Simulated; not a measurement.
# CH7NOSn: inputs that go wrong

3 inputs were typed for CH7NOSn. Each is run as it stands; the log then has to tell whether the result can be used.

Method: the settings change from run to run; program: unnamed code, Gaussian basis.

## 1. The molecule

The geometry comes from an earlier relaxation with PBE0-D4 in a triple-zeta def2 set; it is a stationary point, not always the lowest conformer. Sn takes a core potential in def2 sets; no spin-orbit term is included.

SMILES `C[O][SnH2][NH2]`, 11 atoms, charge 0, spin multiplicity 1.

Atoms are counted from 1 here; the program's logs count them from 0.

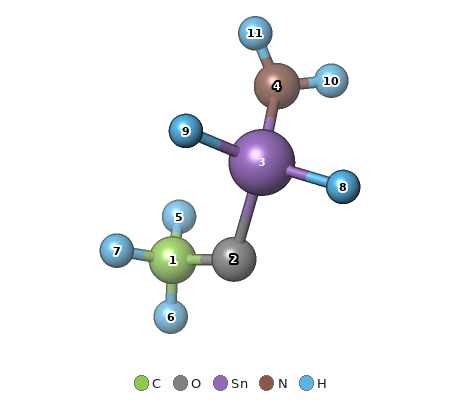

The structure; carbon green, oxygen grey, tin purple, nitrogen brown, hydrogen blue; atoms are numbered from 1 in the order of the file.

## 2. Try 1

Contents of in.yaml:

```yaml
crystal:
  periodic: [false, false, false]
  atoms:
    - {symbol: C, position_ang: [-0.583873, 1.742999, 0.212949]}
    - {symbol: O, position_ang: [-0.882558, 0.557951, 0.905944]}
    - {symbol: Sn, position_ang: [0.287579, -1.002847, 0.687108]}
    - {symbol: N, position_ang: [0.409252, -1.299375, -1.303891]}
    - {symbol: H, position_ang: [-0.467125, 1.580280, -0.866247]}
    - {symbol: H, position_ang: [-1.409988, 2.445253, 0.361582]}
    - {symbol: H, position_ang: [0.332543, 2.223624, 0.585771]}
    - {symbol: H, position_ang: [-0.549357, -2.210074, 1.545841]}
    - {symbol: h, position_ang: [1.857892, -0.612407, 1.234178]}
    - {symbol: H, position_ang: [-0.258791, -1.947557, -1.696104]}
    - {symbol: H, position_ang: [1.329926, -1.534750, -1.646630]}
basis:
  gaussian: {orbitals: def2-TZVP}
hamiltonian: {xc: {name: PBE}}
output: {forces: true}
```

Run with:

```bash
> dft run in.yaml --threads 4 --pin off --events-out ev --progress --plain --max-ram 10444MiB
```

Log:

```text
Error: YAML parse error: error: line 12 column 16: `h` is not an element symbol (H … Og, case-exact)
  --> <input>:12:16
   |
10 |     - {symbol: H, position_ang: [0.332543, 2.223624, 0.585771]}
11 |     - {symbol: H, position_ang: [-0.549357, -2.210074, 1.545841]}
12 |     - {symbol: h, position_ang: [1.857892, -0.612407, 1.234178]}
   |                ^ `h` is not an element symbol (H … Og, case-exact)
13 |     - {symbol: H, position_ang: [-0.258791, -1.947557, -1.696104]}
14 |     - {symbol: H, position_ang: [1.329926, -1.534750, -1.646630]}
   |
```

It took 0.05 s on 4 threads of Arm Neoverse V2, shared host.

**Diagnosis.** Refused before any calculation. An element symbol is wrong. To mend it, correct the symbol.

## 3. Try 2

Contents of in.yaml:

```yaml
crystal:
  periodic: [false, false, false]
  atoms:
    - {symbol: C, position_ang: [-0.583873, 1.742999, 0.212949]}
    - {symbol: O, position_ang: [-0.882558, 0.557951, 0.905944]}
    - {symbol: Sn, position_ang: [0.287579, -1.002847, 0.687108]}
    - {symbol: N, position_ang: [0.409252, -1.299375, -1.303891]}
    - {symbol: H, position_ang: [-0.467125, 1.580280, -0.866247]}
    - {symbol: H, position_ang: [-1.409988, 2.445253, 0.361582]}
    - {symbol: H, position_ang: [0.332543, 2.223624, 0.585771]}
    - {symbol: H, position_ang: [-0.549357, -2.210074, 1.545841]}
    - {symbol: H, position_ang: [1.857892, -0.612407, 1.234178]}
    - {symbol: H, position_ang: [-0.258791, -1.947557, -1.696104]}
    - {symbol: H, position_ang: [1.329926, -1.534750, -1.646630]}
basis:
  gaussian: {orbitals: x2c-TZVPPall}
hamiltonian: {xc: {name: CCSD(T)}}
accuracy: high
output: {forces: true}
```

Same command.

Log:

```text
Error: YAML parse error: error: line 17 column 19: hamiltonian.xc: no functional is named "CCSD(T)"; the names, which are not case-sensitive, are SVWN5, SPW92, PBE, PBE0, PBEsol, revPBE, revPBE0, RPBE, rPW86-PBE, HSE06, wPBEh, LC-wPBE, HISS, HF, BLYP, B3LYP, B3LYP5, BHLYP, CAM-B3LYP, r2SCAN, r2SCANh, r2SCAN0, r2SCAN50, B97, wB97, wB97X, wB97X-V, B97M-V, wB97M-V, B2PLYP, B2GP-PLYP, PBE0-DH, PBE-QIDH
  --> <input>:17:19
   |
15 | basis:
16 |   gaussian: {orbitals: x2c-TZVPPall}
17 | hamiltonian: {xc: {name: CCSD(T)}}
   |                   ^ hamiltonian.xc: no functional is named "CCSD(T)"; the names, which are not case-sensitive, are SVWN5, SPW92, PBE, PBE0, PBEsol, revPBE, revPBE0, RPBE, rPW86-PBE, HSE06, wPBEh, LC-wPBE, HISS, HF, BLYP, B3LYP, B3LYP5, BHLYP, CAM-B3LYP, r2SCAN, r2SCANh, r2SCAN0, r2SCAN50, B97, wB97, wB97X, wB97X-V, B97M-V, wB97M-V, B2PLYP, B2GP-PLYP, PBE0-DH, PBE-QIDH
18 | accuracy: high
19 | output: {forces: true}
   |
```

Wall time 0.05 s (4 threads of Arm Neoverse V2, shared host).

**Diagnosis.** Refused before any calculation. The method's name isn't one that the program takes here. Fix: set xc to hf, put the coupled-cluster method under correlation, and drop any dispersion key.

## 4. Try 3

Contents of in.yaml:

```yaml
crystal:
  periodic: [false, false, false]
  atoms:
    - {symbol: C, position_ang: [-0.583873, 1.742999, 0.212949]}
    - {symbol: O, position_ang: [-0.882558, 0.557951, 0.905944]}
    - {symbol: Sn, position_ang: [0.287579, -1.002847, 0.687108]}
    - {symbol: N, position_ang: [0.409252, -1.299375, -1.303891]}
    - {symbol: H, position_ang: [-0.467125, 1.580280, -0.866247]}
    - {symbol: H, position_ang: [-1.409988, 2.445253, 0.361582]}
    - {symbol: H, position_ang: [0.332543, 2.223624, 0.585771]}
    - {symbol: H, position_ang: [-0.549357, -2.210074, 1.545841]}
    - {symbol: H, position_ang: [1.857892, -0.612407, 1.234178]}
    - {symbol: H, position_ang: [-0.258791, -1.947557, -1.696104]}
    - {symbol: H, position_ang: [1.329926, -1.534750, -1.646630]}
basis:
  gaussian: {orbitals: cc-pVTZ-PP}
total_charge: -1
magnetization: {spin_polarized: true, initial_magnetization: 1}
hamiltonian: {xc: {name: SPW92}}
output: {forces: true}
```

Same command.

Log:

```text
Functional definition: SPW92
  name "SPW92"
  cite "Dirac, Proc. Camb. Phil. Soc. 26, 376 (1930) doi:10.1017/S0305004100016108"
  cite "Slater, Phys. Rev. 81, 385 (1951) doi:10.1103/PhysRev.81.385"
  cite "Perdew & Wang, Phys. Rev. B 45, 13244 (1992) doi:10.1103/PhysRevB.45.13244"
  exchange = slater_x
  correlation = pw_c
Error: <dir> the basis set cc-pVTZ-PP has no functions for C
```

Run time: 0.05 s. Hardware: 4 threads of Arm Neoverse V2, shared host.

**Diagnosis.** The program refused the input. The basis set is misnamed or doesn't suit the job. It also asks for charge -1 and multiplicity 2, another species or state than the molecule above. To mend it, name an orbital basis set that the library holds for every element here, and set charge and spin to those of the species named.

## 5. How the tries ended

```tsv
try	level	ended	cause	time
1	PBE/def2-TZVP	refused	an element symbol is wrong	0.05 s
2	CCSD(T)/x2c-TZVPPall	refused	the method's name isn't one that the program takes here	0.05 s
3	SPW92/cc-pVTZ-PP	refused	the basis set is misnamed or doesn't suit the job	0.05 s
```

**Reading.** 3 refused. A refusal costs next to no computing time.
